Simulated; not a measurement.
# Si₂Mo: two normal modes frozen in, part 2 of 3

Aim: map the energy of Si2Mo (I4/mmm, No. 139; 3 atoms in the cell) over two coordinates, and find its wells, ridges and stiffness.

DFT PBEsol, scalar-relativistic, plane waves, PAW. Earlier steps stand in the parts before.

**4. Reference cell**

input.yaml

```yaml
crystal:
  lattice:
    - [-1.5951226549, 1.5951226549, 3.9109090651]
    - [1.5951226549, -1.5951226549, 3.9109090651]
    - [1.5951226549, 1.5951226549, -3.9109090651]
  atoms:
    - { symbol: Si, position: [0.3350567058, 0.3350567058, 0.0] }
    - { symbol: Si, position: [0.6649432942, 0.6649432942, 0.0] }
    - { symbol: Mo, position: [0.0, 0.0, 0.0] }
basis:
  ecutwfc: 420
kpoints:
  mp_grid: { grid: [18, 18, 18] }
hamiltonian:
  xc: pbesol
  pseudopotentials: { kind: paw, paw: { folder: soft_1 } }
scf:
  occupations: { method: gaussian, width: 0.15 }
output:
  forces: true
  stress: true
  eigenvalues: true
```

Run with:

```
dft run input.yaml --threads 2 --pin off --max-ram 4096MiB --backend cpu --events-out ev --progress --plain --runs-dir out
```

Standard output, cut to the lines that bear on the results:

```text
[...]
SCF converged after 7 iterations
Free energy (F): -6142.301461 eV
[...]
E sigma→0 (E₀):  -6142.300119 eV
Entropy (-TS):   -0.002685 eV (-0.895 meV/atom)
Fermi energy:    16.058982 eV
[...]
--- Forces (eV/Å), atoms counted from 1 ---
  atom   1  Si     0.00000000     0.00000000     0.00183364
  atom   2  Si    -0.00000000    -0.00000000    -0.00183364
  atom   3  Mo    -0.00000000     0.00000000    -0.00000000
[...]
--- Stress (GPa, compression-positive) ---
        0.012620       0.000000      -0.000000
        0.000000       0.012620       0.000000
        0.000000      -0.000000      -0.026381
  P = ⅓ Tr σ = -0.0004 GPa (-0.004 kbar)
--- Band table (eV; the first three rows and the last of 480) ---
  k-point 0: bands = ["-44.5503", "-18.7355", "-18.6483", "-18.6483", "2.5644", "9.5955", "12.6627", "12.9244", "13.4217", "13.4217", "16.4449", "19.2039", "19.2937", "19.6187", "19.6187"]
[...]
```

Run time: 8.7 s. Hardware: 2 threads of Arm Neoverse V1, shared host; peak memory 0.5 GiB.

**5. Harmonic modes of this cell**

input.yaml: that of step 4 with these lines changed.

```diff
@@ -19,4 +19,8 @@
 output:
-  forces: true
-  stress: true
   eigenvalues: true
+phonons:
+  method: fd
+  supercell: [1, 1, 1]
+  amplitude: 0.02
+  eigenvectors: true
+  dielectric: false
```

Run with:

```
dft run input.yaml --threads 2 --pin off --max-ram 4096MiB --backend cpu --events-out ev --progress --plain --runs-dir out
```

Standard output, cut to the lines that bear on the results:

```text
Warning: <dir> the record states the generating functional pbe (its physics header spells it `PBE`), which answers neither for hamiltonian.xc's functional nor for the pbesol family's — results may be inconsistent (PPs are generated against a specific XC)
[...]
Warning: RAYON_NUM_THREADS=2 ignored (pool sized by the plan → 2); use --threads N
[...]
[... 4 set-up lines as earlier in the session ...]
[...]
  symmetry images taken by strict's conditions (phonons.symmetry_images: auto; settled by no image being taken that strict refuses)
  ASR residual: 1.098e-3 → 0.000e0 eV/Å²; symmetrization residual: 4.681e-4 eV/Å²
  largest component of a force at the reference: 1.8e-3 eV/Å
  ASR residual per site (eV/Å²): 4.64e-4 4.64e-4 1.10e-3
  Γ frequencies (cm⁻¹): 0.00 0.00 0.00 277.86 277.86 318.53 333.04 333.04 436.94
  density of states and harmonic sums: on the 21×21×27 q-mesh, interpolated from the force constants of a 1×1×1 supercell (no non-analytic term)
  largest difference from the sums on the solved wave vectors: F 4.70e-1 eV, S 7.29e-4 and C_V 2.58e-4 eV/K
[...]
```

Run time: 2.1 min. Hardware: 2 threads of Arm Neoverse V1, shared host; peak memory 1.3 GiB.

The modes, lowest first (cm⁻¹, without the LO–TO term): 1: 0, 2: 0, 3: 0, 4: 278, 5: 278, 6: 319, 7: 333, 8: 333, 9: 437. Three modes near zero are the rigid translations.

**6. The grid**

The energy is mapped over two normal modes frozen in (zone-centre modes of the cell shown).

The axes are (1) amplitude of mode 4 (278 cm⁻¹), largest displacement: 9 values from −0.154 Å; (2) amplitude of mode 7 (333 cm⁻¹), largest displacement: 9 values from −0.114 Å.

Nothing else is relaxed (the cell and all other modes fixed). Energies count from the relaxed high-symmetry cell. Points are written as (first, second).

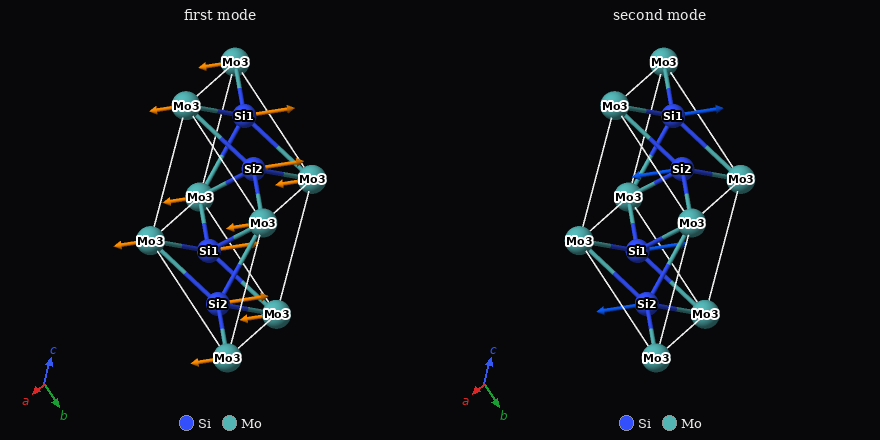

The reference structure; its two panels give the patterns of the first and the second mode as arrows.

Displacement patterns for an amplitude of 1 (Å):

```tsv
atom	x1	y1	z1	x2	y2	z2
Si1	1.000	0.000	0.000	1.000	0.000	0.000
Si2	1.000	0.000	0.000	-1.000	0.000	0.000
Mo3	-0.585	0.000	0.000	0.000	0.000	0.000
```

Of the runs on the grid, 8 are shown in the steps below; the others differ only in the two coordinates.

**7. Grid point (0.000 Å, −0.114 Å)**

input.yaml

```yaml
crystal:
  lattice:
    - [-1.5951226549, 1.5951226549, 3.9109090651]
    - [1.5951226549, -1.5951226549, 3.9109090651]
    - [1.5951226549, 1.5951226549, -3.9109090651]
  atoms:
    - { symbol: Si, position: [0.3350567058, 0.2993227766, -0.0357339292] }
    - { symbol: Si, position: [0.6649432942, 0.7006772234, 0.0357339292] }
    - { symbol: Mo, position: [0.0, 0.0, 0.0] }
basis:
  ecutwfc: 420
kpoints:
  mp_grid: { grid: [18, 18, 18] }
hamiltonian:
  xc: pbesol
  pseudopotentials: { kind: paw, paw: { folder: soft_1 } }
scf:
  occupations: { method: gaussian, width: 0.15 }
output:
  forces: true
  stress: true
  eigenvalues: true
```

Run with:

```
dft run input.yaml --threads 2 --pin off --max-ram 4096MiB --backend cpu --events-out ev --progress --plain --runs-dir out
```

Standard output, cut to the lines that bear on the results:

```text
Warning: <dir> the record states the generating functional pbe (its physics header spells it `PBE`), which answers neither for hamiltonian.xc's functional nor for the pbesol family's — results may be inconsistent (PPs are generated against a specific XC)
[...]
Warning: RAYON_NUM_THREADS=2 ignored (pool sized by the plan → 2); use --threads N
[...]
[... 4 set-up lines as earlier in the session ...]
[...]
--- Forces (eV/Å), atoms counted from 1 ---
  atom   1  Si     1.31060871     0.00000000     0.11714017
  atom   2  Si    -1.31060871     0.00000000    -0.11714017
  atom   3  Mo     0.00000000     0.00000000     0.00000000
[...]
--- Stress (GPa, compression-positive) ---
        0.931602       0.000000      -1.455935
        0.000000       2.884794       0.000000
       -1.455935       0.000000       1.483417
  P = ⅓ Tr σ = 1.7666 GPa (17.666 kbar)
--- Band table (eV; the first three rows and the last of 1550) ---
  k-point 0: bands = ["-44.5538", "-18.7797", "-18.6602", "-18.6129", "2.5330", "9.5773", "12.6519", "12.8838", "13.3156", "13.4959", "16.4755", "18.7398", "19.1851", "19.6403", "20.1174"]
[...]
```

Wall time 27 s (2 threads of Arm Neoverse V1, shared host); peak memory 0.96 GiB.

On the map this point reads 149 meV.

**8. Grid point (−0.154 Å, −0.057 Å)**

input.yaml: that of step 7 with these lines changed.

```diff
@@ -6,5 +6,5 @@
   atoms:
-    - { symbol: Si, position: [0.3350567058, 0.2993227766, -0.0357339292] }
-    - { symbol: Si, position: [0.6649432942, 0.7006772234, 0.0357339292] }
-    - { symbol: Mo, position: [0.0, 0.0, 0.0] }
+    - { symbol: Si, position: [0.3350567058, 0.2689175912, -0.0661391146] }
+    - { symbol: Si, position: [0.6649432942, 0.6345381088, -0.0304051854] }
+    - { symbol: Mo, position: [0.0, 0.0282589543, 0.0282589543] }
 basis:
```

Run with:

```
dft run input.yaml --threads 2 --pin off --max-ram 4096MiB --backend cpu --events-out ev --progress --plain --runs-dir out
```

Standard output, cut to the lines that bear on the results:

```text
Warning: <dir> the record states the generating functional pbe (its physics header spells it `PBE`), which answers neither for hamiltonian.xc's functional nor for the pbesol family's — results may be inconsistent (PPs are generated against a specific XC)
[...]
Warning: RAYON_NUM_THREADS=2 ignored (pool sized by the plan → 2); use --threads N
[...]
[... 4 set-up lines as earlier in the session ...]
[...]
--- Forces (eV/Å), atoms counted from 1 ---
  atom   1  Si     1.87766810     0.00000000    -0.54916508
  atom   2  Si     0.59079002     0.00000000     0.09131867
  atom   3  Mo    -2.46845802     0.00000000     0.45784637
[...]
--- Stress (GPa, compression-positive) ---
        3.244725       0.000000      -0.706699
        0.000000       7.284361       0.000000
       -0.706698       0.000000       3.581997
  P = ⅓ Tr σ = 4.7037 GPa (47.037 kbar)
--- Band table (eV; the first three rows and the last of 1550) ---
  k-point 0: bands = ["-44.5080", "-18.7326", "-18.6347", "-18.5905", "2.5564", "9.6032", "12.5430", "12.7850", "13.2684", "13.6712", "16.2872", "18.4437", "19.2179", "19.7763", "19.9708"]
[...]
```

Wall time 46 s (2 threads of Arm Neoverse V1, shared host); peak memory 1.2 GiB.

Energy on the map's scale: 338 meV.

**9. The run at (−0.154 Å, 0.000 Å)**

input.yaml: that of step 8 with these lines changed.

```diff
@@ -6,4 +6,4 @@
   atoms:
-    - { symbol: Si, position: [0.3350567058, 0.2689175912, -0.0661391146] }
-    - { symbol: Si, position: [0.6649432942, 0.6345381088, -0.0304051854] }
+    - { symbol: Si, position: [0.3350567058, 0.2867845558, -0.04827215] }
+    - { symbol: Si, position: [0.6649432942, 0.6166711442, -0.04827215] }
     - { symbol: Mo, position: [0.0, 0.0282589543, 0.0282589543] }
@@ -22 +22,5 @@
   eigenvalues: true
+  write_density: true
+  write_potential: true
+  elf: true
+  volumetric_format: npy
```

Run with:

```
dft run input.yaml --threads 2 --pin off --max-ram 4096MiB --backend cpu --events-out ev --progress --plain --runs-dir out
```

Standard output, cut to the lines that bear on the results:

```text
[...]
SCF converged after 7 iterations
Free energy (F): -6142.000194 eV
[...]
E sigma→0 (E₀):  -6141.998721 eV
Entropy (-TS):   -0.002947 eV (-0.982 meV/atom)
Fermi energy:    16.040674 eV
[...]
--- Forces (eV/Å), atoms counted from 1 ---
  atom   1  Si     1.23678311     0.00000000    -0.34766224
  atom   2  Si     1.23678311     0.00000000     0.34766224
  atom   3  Mo    -2.47356510     0.00000000     0.00000000
[...]
--- Stress (GPa, compression-positive) ---
        3.075454       0.000000       0.000000
        0.000000       6.582407       0.000000
        0.000000       0.000000       3.191075
  P = ⅓ Tr σ = 4.2830 GPa (42.830 kbar)
--- Band table (eV; the first three rows and the last of 865) ---
  k-point 0: bands = ["-44.5064", "-18.7218", "-18.6310", "-18.5980", "2.5642", "9.6085", "12.5627", "12.7725", "13.2938", "13.6595", "16.2786", "18.4875", "19.2447", "19.7556", "19.9729"]
[...]
```

Run time: 43 s. Hardware: 2 threads of Arm Neoverse V1, shared host; peak memory 0.79 GiB.

The maps below are laid out on this run's own conventional cell (a, b, c = 3.190, 7.822, 3.190 Å).

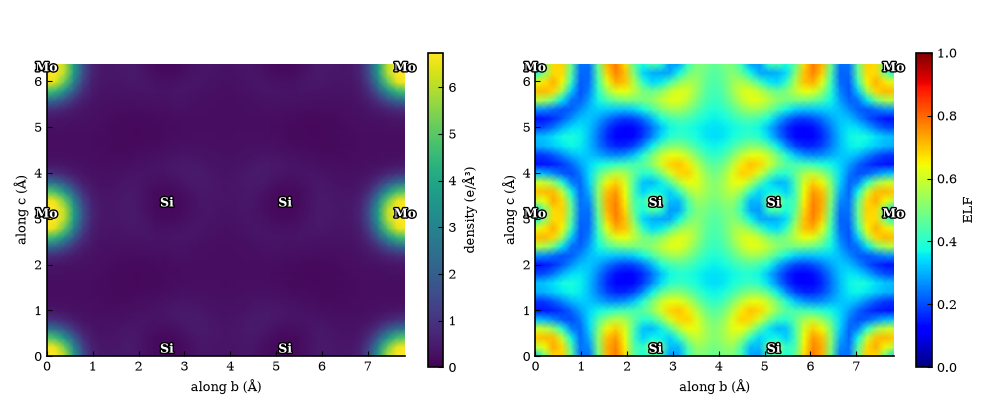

Density (left) and ELF (right) in a lattice plane of the grid's cell (edges 7.82 and 3.19 Å, at 0.000 of the third edge), which holds Si and Mo. Only atoms in the plane are labelled. Both are smooth fields of the valence electrons: close to the nuclei they are not physical.

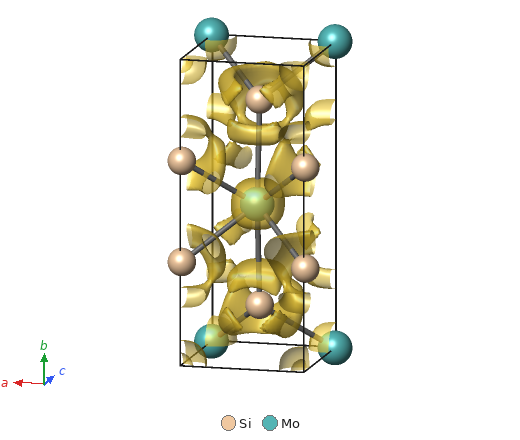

Surface of ELF = 0.64, drawn in one cell.

The highest ELF values outside the cores: 0.78 on the Si–Mo line, 0.9 Å from Si; 0.70 beside Si, off the lines to its neighbours, 1.0 Å from Si.

On the map this point reads 301 meV.

**10. Grid point (−0.154 Å, −0.114 Å)**

input.yaml: that of step 9 with these lines changed.

```diff
@@ -6,4 +6,4 @@
   atoms:
-    - { symbol: Si, position: [0.3350567058, 0.2867845558, -0.04827215] }
-    - { symbol: Si, position: [0.6649432942, 0.6166711442, -0.04827215] }
+    - { symbol: Si, position: [0.3350567058, 0.2510506267, -0.0840060791] }
+    - { symbol: Si, position: [0.6649432942, 0.6524050734, -0.0125382208] }
     - { symbol: Mo, position: [0.0, 0.0282589543, 0.0282589543] }
```

Run with:

```
dft run input.yaml --threads 2 --pin off --max-ram 4096MiB --backend cpu --events-out ev --progress --plain --runs-dir out
```

Standard output, cut to the lines that bear on the results:

```text
[...]
SCF converged after 7 iterations
Free energy (F): -6141.853605 eV
[...]
E sigma→0 (E₀):  -6141.852089 eV
Entropy (-TS):   -0.003033 eV (-1.011 meV/atom)
Fermi energy:    16.059053 eV
[...]
--- Forces (eV/Å), atoms counted from 1 ---
  atom   1  Si     2.50909741     0.00000000    -0.69392164
  atom   2  Si    -0.05832756     0.00000000    -0.21650354
  atom   3  Mo    -2.45077274     0.00000000     0.91042445
[...]
--- Stress (GPa, compression-positive) ---
        3.718164       0.000000      -1.405091
        0.000000       9.392479       0.000000
       -1.405091       0.000000       4.763685
  P = ⅓ Tr σ = 5.9581 GPa (59.581 kbar)
--- Band table (eV; the first three rows and the last of 1550) ---
  k-point 0: bands = ["-44.5126", "-18.7596", "-18.6456", "-18.5733", "2.5333", "9.5882", "12.4930", "12.8132", "13.1945", "13.7051", "16.3116", "18.3242", "19.1518", "19.8174", "19.9642"]
[...]
```

Run time: 77 s. Hardware: 2 threads of Arm Neoverse V1, shared host; peak memory 1.2 GiB.

The maps below are laid out on this run's own conventional cell (a, b, c = 8.447, 3.190, 3.190 Å).

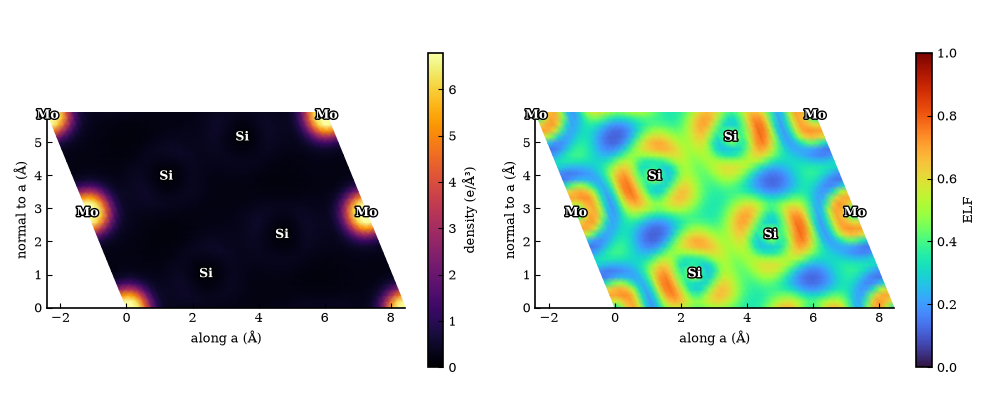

Density (left) and ELF (right) in a lattice plane of the grid's cell (edges 8.45 and 3.19 Å, at 0.000 of the third edge), which holds Si and Mo. Only atoms in the plane are labelled. Both are smooth fields of the valence electrons: close to the nuclei they are not physical.

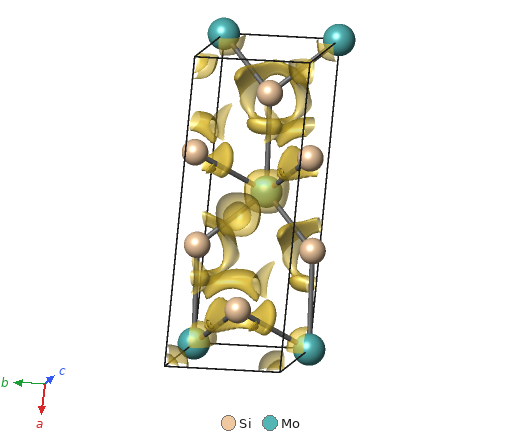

Surface of ELF = 0.68, drawn in one cell.

The highest ELF values outside the cores: 0.78 on the Si–Mo line, 0.9 Å from Si; 0.74 beside Si, off the lines to its neighbours, 0.9 Å from Si.

On the map this point reads 448 meV.

**11. Grid point (−0.154 Å, −0.086 Å)**

input.yaml: that of step 10 with these lines changed.

```diff
@@ -6,4 +6,4 @@
   atoms:
-    - { symbol: Si, position: [0.3350567058, 0.2510506267, -0.0840060791] }
-    - { symbol: Si, position: [0.6649432942, 0.6524050734, -0.0125382208] }
+    - { symbol: Si, position: [0.3350567058, 0.2599841089, -0.0750725969] }
+    - { symbol: Si, position: [0.6649432942, 0.6434715911, -0.0214717031] }
     - { symbol: Mo, position: [0.0, 0.0282589543, 0.0282589543] }
@@ -22,5 +22 @@
   eigenvalues: true
-  write_density: true
-  write_potential: true
-  elf: true
-  volumetric_format: npy
```

Run with:

```
dft run input.yaml --threads 2 --pin off --max-ram 4096MiB --backend cpu --events-out ev --progress --plain --runs-dir out
```

Standard output, cut to the lines that bear on the results:

```text
Warning: <dir> the record states the generating functional pbe (its physics header spells it `PBE`), which answers neither for hamiltonian.xc's functional nor for the pbesol family's — results may be inconsistent (PPs are generated against a specific XC)
[...]
Warning: RAYON_NUM_THREADS=2 ignored (pool sized by the plan → 2); use --threads N
[...]
[... 4 set-up lines as earlier in the session ...]
[...]
--- Forces (eV/Å), atoms counted from 1 ---
  atom   1  Si     2.19502970     0.00000000    -0.62869135
  atom   2  Si     0.26647326     0.00000000    -0.05642787
  atom   3  Mo    -2.46150435     0.00000000     0.68511883
[...]
--- Stress (GPa, compression-positive) ---
        3.448049       0.000000      -1.057182
        0.000000       8.162476       0.000000
       -1.057182       0.000000       4.072857
  P = ⅓ Tr σ = 5.2278 GPa (52.278 kbar)
--- Band table (eV; the first three rows and the last of 1550) ---
  k-point 0: bands = ["-44.5099", "-18.7446", "-18.6392", "-18.5826", "2.5467", "9.5968", "12.5209", "12.7981", "13.2373", "13.6855", "16.2977", "18.3919", "19.1883", "19.7965", "19.9681"]
[...]
```

Run time: 47 s. Hardware: 2 threads of Arm Neoverse V1, shared host; peak memory 1.2 GiB.

That is 384 meV from the zero.

**12. The run at (−0.154 Å, −0.029 Å)**

input.yaml: that of step 11 with these lines changed.

```diff
@@ -6,4 +6,4 @@
   atoms:
-    - { symbol: Si, position: [0.3350567058, 0.2599841089, -0.0750725969] }
-    - { symbol: Si, position: [0.6649432942, 0.6434715911, -0.0214717031] }
+    - { symbol: Si, position: [0.3350567058, 0.2778510735, -0.0572056323] }
+    - { symbol: Si, position: [0.6649432942, 0.6256046265, -0.0393386677] }
     - { symbol: Mo, position: [0.0, 0.0282589543, 0.0282589543] }
```

Run with:

```
dft run input.yaml --threads 2 --pin off --max-ram 4096MiB --backend cpu --events-out ev --progress --plain --runs-dir out
```

Standard output, cut to the lines that bear on the results:

```text
[...]
SCF converged after 7 iterations
Free energy (F): -6141.991020 eV
[...]
E sigma→0 (E₀):  -6141.989544 eV
Entropy (-TS):   -0.002952 eV (-0.984 meV/atom)
Fermi energy:    16.042045 eV
[...]
--- Forces (eV/Å), atoms counted from 1 ---
  atom   1  Si     1.55803279     0.00000000    -0.45542320
  atom   2  Si     0.91429510     0.00000000     0.22616934
  atom   3  Mo    -2.47232747     0.00000000     0.22925390
[...]
--- Stress (GPa, compression-positive) ---
        3.118336       0.000000      -0.353981
        0.000000       6.757834       0.000000
       -0.353981       0.000000       3.288646
  P = ⅓ Tr σ = 4.3883 GPa (43.883 kbar)
--- Band table (eV; the first three rows and the last of 1550) ---
  k-point 0: bands = ["-44.5068", "-18.7247", "-18.6320", "-18.5960", "2.5623", "9.6072", "12.5576", "12.7759", "13.2874", "13.6624", "16.2808", "18.4764", "19.2377", "19.7612", "19.9724"]
[...]
```

Wall time 45 s (2 threads of Arm Neoverse V1, shared host); peak memory 1.2 GiB.

Energy on the map's scale: 310 meV.

[end of part 2 of 3]
